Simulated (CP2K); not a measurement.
# COF2 (carbonyl fluoride): PM6

What is the vertical electron affinity of COF2 (carbonyl fluoride) at PM6? 

The calculation is run with CP2K 2026.2.

3 further runs of the same task are left out: 3 set aside as unsound or not needed.

**The experiment to reproduce.**

From NIST CCCBDB, for the gas: dipole moment 0.95 D.

The results are compared with them further down.

### 1 The molecule

COF2 has 4 atoms, charge 0, and is taken as a singlet. As SMILES, `O=C(F)F`. The coordinates come from a PBE0-D4/def2-TZVP relaxation.

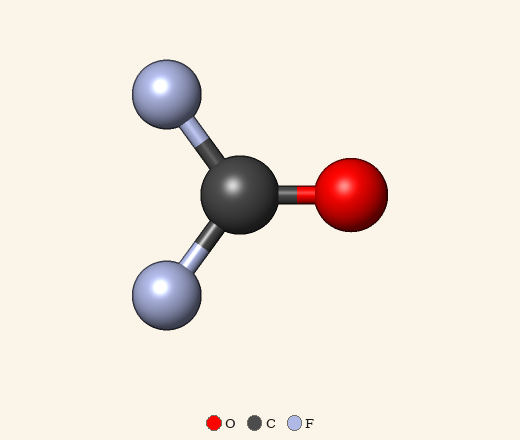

Viewed from a chosen angle; oxygen red, carbon dark grey, fluorine light blue.

### 2 The energy at PM6

run.inp reads:

```
&GLOBAL
  PROJECT run
  RUN_TYPE ENERGY
  PRINT_LEVEL MEDIUM
&END GLOBAL

&FORCE_EVAL
  METHOD QS
  &DFT
    &QS
      METHOD PM6
      EPS_DEFAULT 1.0E-10
      &SE
        &COULOMB
          CUTOFF [angstrom] 50
          RC_RANGE [angstrom] 0
        &END COULOMB
        &EXCHANGE
          CUTOFF [angstrom] 50
          RC_RANGE [angstrom] 0
        &END EXCHANGE
      &END SE
    &END QS
    &POISSON
      PERIODIC NONE
      POISSON_SOLVER ANALYTIC
    &END POISSON
    &SCF
      SCF_GUESS ATOMIC
      EPS_SCF 1.0E-06
      MAX_SCF 150
      ADDED_MOS 8
      &DIAGONALIZATION
        ALGORITHM STANDARD
      &END DIAGONALIZATION
      &MIXING
        METHOD DIRECT_P_MIXING
        ALPHA 0.4
      &END MIXING
    &END SCF
    &PRINT
      &MOMENTS
        PERIODIC F
        REFERENCE COM
        MAX_MOMENT 1
      &END MOMENTS
      &MO ON
        ENERGIES T
        OCCUPATION_NUMBERS T
        NDIGITS 6
        &EACH
          QS_SCF 0
        &END EACH
        ADD_LAST NUMERIC
      &END MO
      &HIRSHFELD OFF
      &END HIRSHFELD
    &END PRINT
  &END DFT
  &SUBSYS
    &CELL
      ABC 12.1 11.8 11
      PERIODIC NONE
    &END CELL
    &COORD
      O     -1.242660    -0.157400     0.153910
      C     -0.091830    -0.011630     0.011370
      F      0.845490    -0.826670     0.424670
      F      0.488990     0.995700    -0.589960
    &END COORD
    &TOPOLOGY
      &CENTER_COORDINATES
      &END CENTER_COORDINATES
    &END TOPOLOGY
  &END SUBSYS
&END FORCE_EVAL
```

Started as:

```console
$ OMP_NUM_THREADS=1 cp2k.psmp -i run.inp > run.out 2>&1
```

The program printed:

```text
CP2K| version string:                                       CP2K version 2026.2
[...]
 GLOBAL| Method name                                                        CP2K
[...]
 GLOBAL| Run type                                                         ENERGY
[...]
 *** WARNING in qs_environment.F:2210 :: More added MOs requested than     ***
 *** available. The full set of unoccupied MOs will be used. Use           ***
 *** 'ADDED_MOS -1' to always use all available MOs and to get rid of this ***
[...]
                             - Atoms:                                          4
[...]
                             - Spherical basis functions:                     16
[...]
 Number of electrons:                                                         24
[...]
     1 P_Mix/Diag. 0.40E+00    0.0     0.69659396       -46.1332383802 -4.61E+01
[...]
    18 DIIS/Diag.  0.68E-07    0.0     0.00000016       -49.8437878041 -1.85E-12
  *** SCF run converged in    18 steps ***
  Core-core repulsion energy [eV]:                           1478.93089501616737
  Core Hamiltonian energy [eV]:                             -2267.87951491021340
  Two-electron integral energy [eV]:                        -1134.73964581547330
  Electronic energy [eV]:                                   -2835.24933781794971
  Total energy [eV]:                                        -1356.31844280178257
  Atomic reference energy [eV]:                              1350.27547539446596
  Heat of formation [kcal/mol]:                              -139.35414998403630
[...]
 SE_DIPOLE| Moment [Debye]         -0.83413049      -0.10567339       0.10332558
 SE_DIPOLE| Derivative [a.u.]       0.00000000       0.00000000       0.00000000
 ENERGY| Total FORCE_EVAL ( QS ) energy [hartree]            -49.843787804088180
[...]
```

Wall time 0.26 s (1 thread of Arm Neoverse V1, shared host).

### 3 The doublet anion

gas.inp reads:

```
&GLOBAL
 PROJECT_NAME gas
 RUN_TYPE ENERGY
 PRINT_LEVEL MEDIUM
&END GLOBAL

&FORCE_EVAL
 METHOD Quickstep
 &DFT
  CHARGE -1
  MULTIPLICITY 2
  UKS T
  &QS
   METHOD PM6
   EPS_DEFAULT 1.0E-10
   &SE
    &COULOMB
     CUTOFF [angstrom] 50
     RC_RANGE [angstrom] 0
    &END COULOMB
    &EXCHANGE
     CUTOFF [angstrom] 50
     RC_RANGE [angstrom] 0
    &END EXCHANGE
   &END SE
  &END QS
  &POISSON
   PERIODIC NONE
   POISSON_SOLVER ANALYTIC
  &END POISSON
  &SCF
   SCF_GUESS ATOMIC
   EPS_SCF 1.0E-06
   MAX_SCF 150
   ADDED_MOS 8
   &DIAGONALIZATION
    ALGORITHM STANDARD
   &END DIAGONALIZATION
   &MIXING
    METHOD DIRECT_P_MIXING
    ALPHA 0.4
   &END MIXING
  &END SCF
  &PRINT
   &MOMENTS
    PERIODIC F
    REFERENCE COM
    MAX_MOMENT 1
   &END MOMENTS
   &MO ON
    ENERGIES T
    OCCUPATION_NUMBERS T
    NDIGITS 6
    &EACH
     QS_SCF 0
    &END EACH
    ADD_LAST NUMERIC
   &END MO
   &HIRSHFELD OFF
   &END HIRSHFELD
  &END PRINT
 &END DFT
 &SUBSYS
  &CELL
   ABC 12.1 11.8 11
   PERIODIC NONE
  &END CELL
  &COORD
   O     -1.242660    -0.157400     0.153910
   C     -0.091830    -0.011630     0.011370
   F      0.845490    -0.826670     0.424670
   F      0.488990     0.995700    -0.589960
  &END COORD
  &TOPOLOGY
   &CENTER_COORDINATES
   &END CENTER_COORDINATES
  &END TOPOLOGY
 &END SUBSYS
&END FORCE_EVAL
```

Started as:

```console
$ OMP_NUM_THREADS=1 cp2k.psmp -i gas.inp -o gas.out
```

The program printed:

```text
CP2K| version string:                                       CP2K version 2026.2
[...]
 GLOBAL| Method name                                                        CP2K
[...]
 GLOBAL| Run type                                                         ENERGY
[...]
 *** WARNING in qs_environment.F:2191 :: More ADDED_MOs requested for beta ***
 *** spin than available.                                                  ***
 *** WARNING in qs_environment.F:2210 :: More added MOs requested than     ***
 *** available. The full set of unoccupied MOs will be used. Use           ***
 *** 'ADDED_MOS -1' to always use all available MOs and to get rid of this ***
[...]
                             - Atoms:                                          4
[...]
                             - Spherical basis functions:                     16
[...]
 Number of electrons:                                                         13
[...]
     1 P_Mix/Diag. 0.40E+00    0.0     0.40438867       -46.6071352481 -4.66E+01
[...]
    16 DIIS/Diag.  0.14E-06    0.0     0.00000036       -49.8526030715 -7.71E-12
  *** SCF run converged in    16 steps ***
  Core-core repulsion energy [eV]:                           1478.93089501616737
  Core Hamiltonian energy [eV]:                             -2350.71179321046611
  Two-electron integral energy [eV]:                         -969.55484046657534
  Electronic energy [eV]:                                   -2835.48921344375367
  Total energy [eV]:                                        -1356.55831842758630
  Atomic reference energy [eV]:                              1350.27547539446596
  Heat of formation [kcal/mol]:                              -144.88581376486175
[...]
 SE_DIPOLE| Moment [Debye]         -0.87021812      -0.11027353       0.10777823
 SE_DIPOLE| Derivative [a.u.]       0.00000000       0.00000000       0.00000000
 ENERGY| Total FORCE_EVAL ( QS ) energy [hartree]            -49.852603071516995
[...]
```

It took 0.28 s on 1 thread of Arm Neoverse V1, shared host.

### 4 Outcome

Level: PM6.

| quantity | value |
| --- | --- |
| singlet COF2: total energy | -49.84379 Eh |
| singlet COF2: dipole moment | 0.85 D |
| singlet COF2: HOMO energy | -13.01 eV |
| singlet COF2: LUMO energy | -0.51 eV |
| singlet COF2: HOMO–LUMO gap | 12.50 eV |
| singlet COF2: heat of formation | -139.4 kcal/mol |
| doublet anion: total energy | -49.85260 Eh |
| doublet anion: HOMO energy (highest over α and β) | -0.82 eV |
| doublet anion: LUMO energy (lowest over α and β) | 7.72 eV |
| doublet anion: heat of formation | -144.9 kcal/mol |
| vertical electron affinity (to the doublet anion) | 0.240 eV |

What this shows: At fixed nuclei the extra electron is bound by 0.24 eV (23.1 kJ/mol). A minimal valence basis can't be trusted even for the sign of an electron affinity. Experiment gives 0.95 D for the dipole moment (NIST CCCBDB), so the computed value is 0.10 D (11 %) too low.
